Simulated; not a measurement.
# C₇H₁₉GaN₂O: a spread of methods and bases

How do the results and run time of C₇H₁₉GaN₂O respond when the settings are drawn wide?

Method: the settings change from run to run; program: unnamed code, Gaussian basis.

### Step 1. The molecule

An earlier PBE0-D4 in a triple-zeta def2 set relaxation fixed the geometry.

SMILES `CC(C)[O][Ga]([N](C)C)[N](C)C`, 30 atoms, charge 0, spin multiplicity 1.

Atoms are counted from 1 here; the program's logs count them from 0.

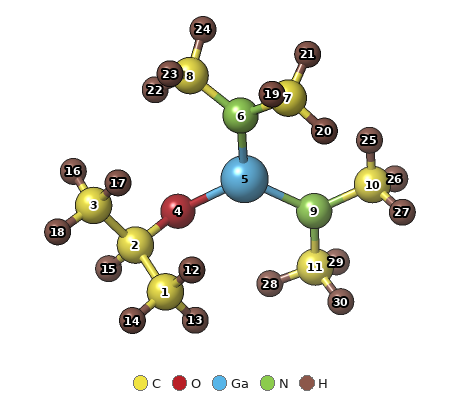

The structure; carbon yellow, oxygen red, gallium blue, nitrogen green, hydrogen brown; atoms are numbered from 1 in the order of the file.

Coordinates:

```mol
C7H19GaN2O
  3D, bonds by distance, orders not assigned

 30 29  0  0  0  0  0  0  0  0999 V2000
   -1.0380   -2.5127    0.4219 C   0  0
   -1.9064   -1.5912   -0.4170 C   0  0
   -2.9650   -0.9086    0.4303 C   0  0
   -1.1292   -0.6616   -1.1332 O   0  0
    0.2193    0.3010   -0.4434 Ga  0  0
   -0.0971    1.6540    0.7337 N   0  0
    0.8989    2.2120    1.6084 C   0  0
   -1.3667    2.3248    0.8243 C   0  0
    1.8622   -0.1048   -1.1020 N   0  0
    3.0370    0.7104   -0.9554 C   0  0
    2.0959   -1.3134   -1.8483 C   0  0
   -0.5268   -1.9420    1.2084 H   0  0
   -0.2823   -3.0024   -0.1958 H   0  0
   -1.6326   -3.2860    0.9151 H   0  0
   -2.4178   -2.2015   -1.1749 H   0  0
   -3.5630   -0.2312   -0.1824 H   0  0
   -2.5011   -0.3299    1.2347 H   0  0
   -3.6353   -1.6432    0.8848 H   0  0
    0.5541    2.2081    2.6534 H   0  0
    1.8256    1.6362    1.5729 H   0  0
    1.1404    3.2562    1.3543 H   0  0
   -2.0901    1.8865    0.1353 H   0  0
   -1.7898    2.2622    1.8387 H   0  0
   -1.2767    3.3939    0.5781 H   0  0
    2.8023    1.6587   -0.4692 H   0  0
    3.4795    0.9464   -1.9348 H   0  0
    3.8189    0.2112   -0.3621 H   0  0
    1.1625   -1.8592   -1.9951 H   0  0
    2.5132   -1.0934   -2.8421 H   0  0
    2.8080   -1.9806   -1.3386 H   0  0
  1  2  8  0
  2  3  8  0
  2  4  8  0
  4  5  8  0
  5  6  8  0
  6  7  8  0
  6  8  8  0
  5  9  8  0
  9 10  8  0
  9 11  8  0
  1 12  8  0
  1 13  8  0
  1 14  8  0
  2 15  8  0
  3 16  8  0
  3 17  8  0
  3 18  8  0
  7 19  8  0
  7 20  8  0
  7 21  8  0
  8 22  8  0
  8 23  8  0
  8 24  8  0
 10 25  8  0
 10 26  8  0
 10 27  8  0
 11 28  8  0
 11 29  8  0
 11 30  8  0
M  END
```

### Step 2. B3LYP/def2-SVPD

This run has D3(BJ) with three-body dispersion.

Input file in.yaml:

```yaml
crystal:
  periodic: [false, false, false]
  atoms:
    - {symbol: C, position_ang: [-1.037991, -2.512749, 0.421940]}
    - {symbol: C, position_ang: [-1.906380, -1.591223, -0.416984]}
    - {symbol: C, position_ang: [-2.965047, -0.908638, 0.430251]}
    - {symbol: O, position_ang: [-1.129181, -0.661568, -1.133218]}
    - {symbol: Ga, position_ang: [0.219297, 0.300995, -0.443356]}
    - {symbol: N, position_ang: [-0.097055, 1.654028, 0.733658]}
    - {symbol: C, position_ang: [0.898881, 2.212023, 1.608353]}
    - {symbol: C, position_ang: [-1.366678, 2.324810, 0.824271]}
    - {symbol: N, position_ang: [1.862229, -0.104779, -1.102029]}
    - {symbol: C, position_ang: [3.037018, 0.710437, -0.955385]}
    - {symbol: C, position_ang: [2.095925, -1.313445, -1.848297]}
    - {symbol: H, position_ang: [-0.526778, -1.941968, 1.208440]}
    - {symbol: H, position_ang: [-0.282284, -3.002391, -0.195804]}
    - {symbol: H, position_ang: [-1.632623, -3.286046, 0.915148]}
    - {symbol: H, position_ang: [-2.417822, -2.201515, -1.174906]}
    - {symbol: H, position_ang: [-3.562987, -0.231230, -0.182424]}
    - {symbol: H, position_ang: [-2.501133, -0.329887, 1.234712]}
    - {symbol: H, position_ang: [-3.635320, -1.643197, 0.884814]}
    - {symbol: H, position_ang: [0.554084, 2.208099, 2.653410]}
    - {symbol: H, position_ang: [1.825555, 1.636240, 1.572895]}
    - {symbol: H, position_ang: [1.140428, 3.256166, 1.354319]}
    - {symbol: H, position_ang: [-2.090130, 1.886460, 0.135336]}
    - {symbol: H, position_ang: [-1.789782, 2.262178, 1.838660]}
    - {symbol: H, position_ang: [-1.276660, 3.393907, 0.578126]}
    - {symbol: H, position_ang: [2.802347, 1.658744, -0.469223]}
    - {symbol: H, position_ang: [3.479485, 0.946445, -1.934774]}
    - {symbol: H, position_ang: [3.818876, 0.211239, -0.362056]}
    - {symbol: H, position_ang: [1.162505, -1.859185, -1.995124]}
    - {symbol: H, position_ang: [2.513217, -1.093384, -2.842132]}
    - {symbol: H, position_ang: [2.808003, -1.980594, -1.338612]}
basis:
  gaussian: {orbitals: def2-SVPD}
hamiltonian: {xc: {name: B3LYP}, dispersion: d3bjatm}
output: {forces: true}
```

Run with:

```sh
dft run in.yaml --threads 11 --pin off --events-out ev --progress --plain --max-ram 120832MiB --backend cuda --devices 0, --max-vram 75GiB
```

The log of the run (excerpt; [...] marks lines left out):

```text
Functional definition: B3LYP
  name "B3LYP"
  cite "Stephens, Devlin, Chabalowski & Frisch, J. Phys. Chem. 98, 11623 (1994) doi:10.1021/j100096a001"
  cite "Becke, Phys. Rev. A 38, 3098 (1988) doi:10.1103/PhysRevA.38.3098"
  cite "Lee, Yang & Parr, Phys. Rev. B 37, 785 (1988) doi:10.1103/PhysRevB.37.785"
  cite "Vosko, Wilk & Nusair, Can. J. Phys. 58, 1200 (1980) doi:10.1139/p80-159"
[...]
3379 factors; their error is unknown
[...]
mean field -64961.72487684 eV, -2387.2993565851 hartree, gradient 4.7e-5 eV, S^2 0.000000; 0 other end points of the search recorded, 0 dependent functions left out
[...]
reference -64961.72531144 eV, -2387.2993725566 hartree; 57, 57 occupied and 336, 336 virtual orbitals, 3379 factors
Total energy: -64963.04572117 eV, -2387.3478967190 hartree
Atom 0 at    -1.037991    -2.512749     0.421940 Å, force     0.095700    -0.082867     0.032884 eV/Å
Atom 1 at    -1.906380    -1.591223    -0.416984 Å, force    -0.104801    -0.082222    -0.018572 eV/Å
Atom 2 at    -2.965047    -0.908638     0.430251 Å, force    -0.077652     0.080185     0.024823 eV/Å
Atom 3 at    -1.129181    -0.661568    -1.133218 Å, force    -0.019584     0.043156    -0.206697 eV/Å
Atom 4 at     0.219297     0.300995    -0.443356 Å, force     0.082952     0.095795    -0.002158 eV/Å
Atom 5 at    -0.097055     1.654028     0.733658 Å, force     0.005553    -0.045056    -0.034676 eV/Å
[...]
Atom 14 at    -2.417822    -2.201515    -1.174906 Å, force    -0.085952    -0.101414    -0.126212 eV/Å
Atom 15 at    -3.562987    -0.231230    -0.182424 Å, force    -0.114025     0.136290    -0.125388 eV/Å
Atom 16 at    -2.501133    -0.329887     1.234712 Å, force     0.085971     0.103104     0.147712 eV/Å
Atom 17 at    -3.635320    -1.643197     0.884814 Å, force    -0.126613    -0.152754     0.094715 eV/Å
Atom 18 at     0.554084     2.208099     2.653410 Å, force    -0.065053     0.005231     0.202846 eV/Å
Atom 19 at     1.825555     1.636240     1.572895 Å, force     0.172710    -0.094497     0.002734 eV/Å
Atom 20 at     1.140428     3.256166     1.354319 Å, force     0.044507     0.211617    -0.052678 eV/Å
Atom 21 at    -2.090130     1.886460     0.135336 Å, force    -0.135514    -0.064363    -0.120210 eV/Å
Atom 22 at    -1.789782     2.262178     1.838660 Å, force    -0.080314    -0.010617     0.202840 eV/Å
Atom 23 at    -1.276660     3.393907     0.578126 Å, force     0.018726     0.206752    -0.042197 eV/Å
Atom 24 at     2.802347     1.658744    -0.469223 Å, force    -0.028817     0.172779     0.086881 eV/Å
Atom 25 at     3.479485     0.946445    -1.934774 Å, force     0.091987     0.048214    -0.191508 eV/Å
Atom 26 at     3.818876     0.211239    -0.362056 Å, force     0.157956    -0.106686     0.117615 eV/Å
Atom 27 at     1.162505    -1.859185    -1.995124 Å, force    -0.165197    -0.113463    -0.028544 eV/Å
Atom 28 at     2.513217    -1.093384    -2.842132 Å, force     0.086988     0.037373    -0.198701 eV/Å
Atom 29 at     2.808003    -1.980594    -1.338612 Å, force     0.150725    -0.132731     0.104335 eV/Å
Dipole moment:     0.103442     0.012313     0.243455 e Å
```

Run time: 2 s. Hardware: 1 × H100 with 11 threads of AMD EPYC 7R13, shared host.

Largest force 0.226 eV/Å, dipole 1.27 D.

### Step 3. SVWN5/STO-3G

Set apart from the defaults: charge +1, multiplicity 2, high accuracy.

Edit in.yaml of step 2 so:

```diff
@@ -34,4 +34,6 @@
 basis:
-  gaussian: {orbitals: def2-SVPD}
-hamiltonian: {xc: {name: B3LYP}, dispersion: d3bjatm}
-output: {forces: true}
+  gaussian: {orbitals: STO-3G}
+total_charge: 1
+magnetization: {spin_polarized: true, initial_magnetization: 1}
+hamiltonian: {xc: {name: SVWN5}}
+accuracy: high
```

Run with:

```sh
dft run in.yaml --threads 11 --pin off --events-out ev --progress --plain --max-ram 120832MiB --backend cpu
```

The log of the run (excerpt; [...] marks lines left out):

```text
Functional definition: SVWN5
  name "SVWN5"
  cite "Dirac, Proc. Camb. Phil. Soc. 26, 376 (1930) doi:10.1017/S0305004100016108"
  cite "Slater, Phys. Rev. 81, 385 (1951) doi:10.1103/PhysRev.81.385"
  cite "Vosko, Wilk & Nusair, Can. J. Phys. 58, 1200 (1980) doi:10.1139/p80-159"
[...]
2014 factors; integrals over basis functions are off by at most 2.7e-8 eV
[...]
mean field -64001.89904483 eV, -2352.0264078522 hartree, gradient 2.6e-8 eV, S^2 0.753413; 16 other end points of the search recorded, 0 dependent functions left out
reference -64001.89904907 eV, -2352.0264080081 hartree; 57, 56 occupied and 30, 31 virtual orbitals, 2014 factors
Total energy: -64001.89904907 eV, -2352.0264080081 hartree
```

Run time: 4.3 s. Hardware: 11 threads of AMD EPYC 7R13, shared host.

⟨S²⟩ 0.753.

### Step 4. LC-wPBE/def2-mTZVP

Options: coordinates scaled by 1.25.

Input file in.yaml:

```yaml
crystal:
  periodic: [false, false, false]
  atoms:
    - {symbol: C, position_ang: [-1.297488, -3.140936, 0.527425]}
    - {symbol: C, position_ang: [-2.382975, -1.989029, -0.521230]}
    - {symbol: C, position_ang: [-3.706308, -1.135797, 0.537814]}
    - {symbol: O, position_ang: [-1.411477, -0.826961, -1.416522]}
    - {symbol: Ga, position_ang: [0.274121, 0.376244, -0.554194]}
    - {symbol: N, position_ang: [-0.121319, 2.067535, 0.917073]}
    - {symbol: C, position_ang: [1.123601, 2.765029, 2.010441]}
    - {symbol: C, position_ang: [-1.708348, 2.906012, 1.030339]}
    - {symbol: N, position_ang: [2.327786, -0.130974, -1.377537]}
    - {symbol: C, position_ang: [3.796272, 0.888046, -1.194231]}
    - {symbol: C, position_ang: [2.619907, -1.641806, -2.310371]}
    - {symbol: H, position_ang: [-0.658473, -2.427460, 1.510550]}
    - {symbol: H, position_ang: [-0.352854, -3.752989, -0.244755]}
    - {symbol: H, position_ang: [-2.040779, -4.107558, 1.143935]}
    - {symbol: H, position_ang: [-3.022277, -2.751894, -1.468632]}
    - {symbol: H, position_ang: [-4.453734, -0.289037, -0.228030]}
    - {symbol: H, position_ang: [-3.126416, -0.412359, 1.543390]}
    - {symbol: H, position_ang: [-4.544150, -2.053996, 1.106017]}
    - {symbol: H, position_ang: [0.692605, 2.760124, 3.316763]}
    - {symbol: H, position_ang: [2.281943, 2.045301, 1.966119]}
    - {symbol: H, position_ang: [1.425536, 4.070207, 1.692899]}
    - {symbol: H, position_ang: [-2.612663, 2.358075, 0.169171]}
    - {symbol: H, position_ang: [-2.237227, 2.827722, 2.298325]}
    - {symbol: H, position_ang: [-1.595825, 4.242383, 0.722658]}
    - {symbol: H, position_ang: [3.502934, 2.073429, -0.586528]}
    - {symbol: H, position_ang: [4.349357, 1.183057, -2.418467]}
    - {symbol: H, position_ang: [4.773595, 0.264048, -0.452570]}
    - {symbol: H, position_ang: [1.453131, -2.323981, -2.493905]}
    - {symbol: H, position_ang: [3.141521, -1.366730, -3.552665]}
    - {symbol: H, position_ang: [3.510003, -2.475742, -1.673265]}
basis:
  gaussian: {orbitals: def2-mTZVP}
hamiltonian: {xc: {name: LC-wPBE}}
output: {forces: true}
```

Run with:

```sh
dft run in.yaml --threads 11 --pin off --events-out ev --progress --plain --max-ram 120832MiB --backend cuda --devices 0, --max-vram 75GiB
```

The log of the run:

```text
Functional definition: LC-wPBE
  name "LC-wPBE"
  cite "Vydrov & Scuseria, J. Chem. Phys. 125, 234109 (2006) doi:10.1063/1.2409292"
  cite "Heyd & Scuseria, J. Chem. Phys. 120, 7274 (2004) doi:10.1063/1.1668634"
  cite "Ernzerhof & Perdew, J. Chem. Phys. 109, 3313 (1998) doi:10.1063/1.476928"
  cite "Perdew, Burke & Ernzerhof, Phys. Rev. Lett. 77, 3865 (1996) doi:10.1103/PhysRevLett.77.3865"
  parent pbe
  parameter omega = 0.4/bohr
  exchange = pbe_x_sr(omega) + exact_x_lr(omega)
  correlation = pbe_c
2927 factors; their error is unknown
986 factors; integrals over basis functions are off by at most 1.3e-5 eV
mean field evaluation 1: about -64921.8827 eV, gradient 7.7e1 eV
mean field evaluation 2: about -64910.0945 eV, gradient 1.1e2 eV
mean field evaluation 4: about -64934.2067 eV, gradient 9.2e0 eV
mean field evaluation 8: about -64934.4074 eV, gradient 6.3e-1 eV
mean field evaluation 16: about -64934.2864 eV, gradient 3.5e-3 eV
mean field -64934.28640596 eV, -2386.2910113790 hartree, gradient 1.3e-5 eV, S^2 0.000000; 0 other end points of the search recorded, 0 dependent functions left out
the calculation of the forces begins
reference -64934.28640598 eV, -2386.2910113795 hartree; 57, 57 occupied and 231, 231 virtual orbitals, 2927 factors
Total energy: -64934.28640598 eV, -2386.2910113795 hartree
Atom 0 at    -1.297488    -3.140936     0.527425 Å, force     0.373458    -0.027966     0.329022 eV/Å
Atom 1 at    -2.382975    -1.989029    -0.521230 Å, force     0.080445    -0.132514     0.045047 eV/Å
Atom 2 at    -3.706308    -1.135797     0.537814 Å, force    -0.080071     0.386570     0.259666 eV/Å
Atom 3 at    -1.411477    -0.826961    -1.416522 Å, force    -0.316318    -1.533589     3.635817 eV/Å
Atom 4 at     0.274121     0.376244    -0.554194 Å, force     0.169169    -0.062665    -0.055323 eV/Å
Atom 5 at    -0.121319     2.067535     0.917073 Å, force    -0.313567     1.270551     1.035449 eV/Å
Atom 6 at     1.123601     2.765029     2.010441 Å, force     0.188938     0.257132     0.322376 eV/Å
Atom 7 at    -1.708348     2.906012     1.030339 Å, force    -0.298240     0.327177     0.018827 eV/Å
Atom 8 at     2.327786    -0.130974    -1.377537 Å, force     1.373512    -0.466912    -0.643186 eV/Å
Atom 9 at     3.796272     0.888046    -1.194231 Å, force     0.387211     0.201633    -0.114987 eV/Å
Atom 10 at     2.619907    -1.641806    -2.310371 Å, force     0.112500    -0.260959    -0.282378 eV/Å
Atom 11 at    -0.658473    -2.427460     1.510550 Å, force    -2.285251    -2.408454    -3.496091 eV/Å
Atom 12 at    -0.352854    -3.752989    -0.244755 Å, force    -3.408988     2.268196     2.628203 eV/Å
Atom 13 at    -2.040779    -4.107558     1.143935 Å, force     2.466434     3.473171    -2.258686 eV/Å
Atom 14 at    -3.022277    -2.751894    -1.468632 Å, force     2.423910     2.884700     3.163136 eV/Å
Atom 15 at    -4.453734    -0.289037    -0.228030 Å, force     2.753990    -3.054537     2.602024 eV/Å
Atom 16 at    -3.126416    -0.412359     1.543390 Å, force    -1.935984    -2.590111    -3.622335 eV/Å
Atom 17 at    -4.544150    -2.053996     1.106017 Å, force     3.046515     3.089053    -2.091557 eV/Å
Atom 18 at     0.692605     2.760124     3.316763 Å, force     1.296245    -0.100808    -4.674147 eV/Å
Atom 19 at     2.281943     2.045301     1.966119 Å, force    -4.239431     2.379525    -0.057000 eV/Å
Atom 20 at     1.425536     4.070207     1.692899 Å, force    -1.192680    -4.596584     0.924253 eV/Å
Atom 21 at    -2.612663     2.358075     0.169171 Å, force     3.439124     1.745445     2.986587 eV/Å
Atom 22 at    -2.237227     2.827722     2.298325 Å, force     2.064995     0.123321    -4.383334 eV/Å
Atom 23 at    -1.595825     4.242383     0.722658 Å, force    -0.171239    -4.728726     1.032305 eV/Å
Atom 24 at     3.502934     2.073429    -0.586528 Å, force     0.753959    -4.307662    -2.136053 eV/Å
Atom 25 at     4.349357     1.183057    -2.418467 Å, force    -2.135198    -1.160009     4.196426 eV/Å
Atom 26 at     4.773595     0.264048    -0.452570 Å, force    -3.594991     2.001596    -2.556684 eV/Å
Atom 27 at     1.453131    -2.323981    -2.493905 Å, force     4.017895     2.660999     0.816301 eV/Å
Atom 28 at     3.141521    -1.366730    -3.552665 Å, force    -1.852942    -0.724809     4.421209 eV/Å
Atom 29 at     3.510003    -2.475742    -1.673265 Å, force    -3.123403     3.087240    -2.044889 eV/Å
Dipole moment:     0.087575    -0.019987     0.329213 e Å
```

Wall time 2 s (1 × H100 with 11 threads of AMD EPYC 7R13, shared host).

Largest force 4.920 eV/Å, dipole 1.64 D.

### Step 5. wB97/ANO-RCC-VTZP

This run has atoms shaken by 0.15 Å, a point charge of 0.50 e beside it.

Input file in.yaml:

```yaml
crystal:
  periodic: [false, false, false]
  atoms:
    - {symbol: C, position_ang: [-1.253220, -2.415900, 0.301095]}
    - {symbol: C, position_ang: [-1.870786, -1.549130, -0.246292]}
    - {symbol: C, position_ang: [-2.952258, -0.747056, 0.482133]}
    - {symbol: O, position_ang: [-1.148737, -0.522440, -1.093901]}
    - {symbol: Ga, position_ang: [0.341908, 0.270346, -0.739391]}
    - {symbol: N, position_ang: [-0.135876, 1.702380, 0.553330]}
    - {symbol: C, position_ang: [0.906593, 2.169544, 1.609768]}
    - {symbol: C, position_ang: [-1.150906, 2.313915, 0.813777]}
    - {symbol: N, position_ang: [2.026034, -0.135134, -1.215614]}
    - {symbol: C, position_ang: [3.134019, 0.819903, -0.905509]}
    - {symbol: C, position_ang: [2.086579, -1.349514, -1.822825]}
    - {symbol: H, position_ang: [-0.335225, -2.137945, 1.066592]}
    - {symbol: H, position_ang: [-0.393659, -2.864493, -0.143240]}
    - {symbol: H, position_ang: [-1.516056, -3.481157, 0.911434]}
    - {symbol: H, position_ang: [-2.227005, -2.312523, -0.939104]}
    - {symbol: H, position_ang: [-3.708029, -0.178785, -0.109785]}
    - {symbol: H, position_ang: [-2.460094, -0.346621, 1.075996]}
    - {symbol: H, position_ang: [-3.952152, -1.288255, 0.644103]}
    - {symbol: H, position_ang: [0.720168, 2.260703, 2.679350]}
    - {symbol: H, position_ang: [1.802219, 1.891974, 1.742631]}
    - {symbol: H, position_ang: [1.199560, 3.282510, 1.446000]}
    - {symbol: H, position_ang: [-2.090625, 2.018973, 0.145741]}
    - {symbol: H, position_ang: [-1.790459, 2.137819, 1.794557]}
    - {symbol: H, position_ang: [-1.422889, 3.627047, 0.629025]}
    - {symbol: H, position_ang: [2.854224, 1.763378, -0.275384]}
    - {symbol: H, position_ang: [3.485478, 0.841258, -1.831653]}
    - {symbol: H, position_ang: [4.095523, 0.511957, -0.331699]}
    - {symbol: H, position_ang: [1.126080, -2.030852, -1.918321]}
    - {symbol: H, position_ang: [2.744177, -1.206335, -2.841651]}
    - {symbol: H, position_ang: [2.756614, -2.015168, -1.109191]}
basis:
  gaussian: {orbitals: ANO-RCC-VTZP, point_charges: [{charge: 0.50, position_ang: [8.593, 0.115, 0.002]}]}
hamiltonian: {xc: {name: wB97}}
```

Same command.

The log of the run (excerpt; [...] marks lines left out):

```text
Functional definition: wB97
  name "wB97"
  cite "Chai & Head-Gordon, J. Chem. Phys. 128, 084106 (2008) doi:10.1063/1.2834918"
  cite "Becke, J. Chem. Phys. 107, 8554 (1997) doi:10.1063/1.475007"
[...]
  # The coefficients of nought are those of the uniform gas.
[...]
      + integral(e_c_pw_opposite_spin*poly(b97_u_opposite, 1, cos1, cos2, cos3, cos4))
3724 factors; their error is unknown
1493 factors; integrals over basis functions are off by at most 1.9e-5 eV
[...]
mean field -65493.66411992 eV, -2406.8477632070 hartree, gradient 1.1e-5 eV, S^2 0.000000; 0 other end points of the search recorded, 0 dependent functions left out
reference -65493.66408766 eV, -2406.8477620216 hartree; 57, 57 occupied and 552, 552 virtual orbitals, 3724 factors
Total energy: -65493.66408766 eV, -2406.8477620216 hartree
Relativity: scalar
```

Wall time 10 s (1 × H100 with 11 threads of AMD EPYC 7R13, shared host).

(Continued in part 2 of 2.)
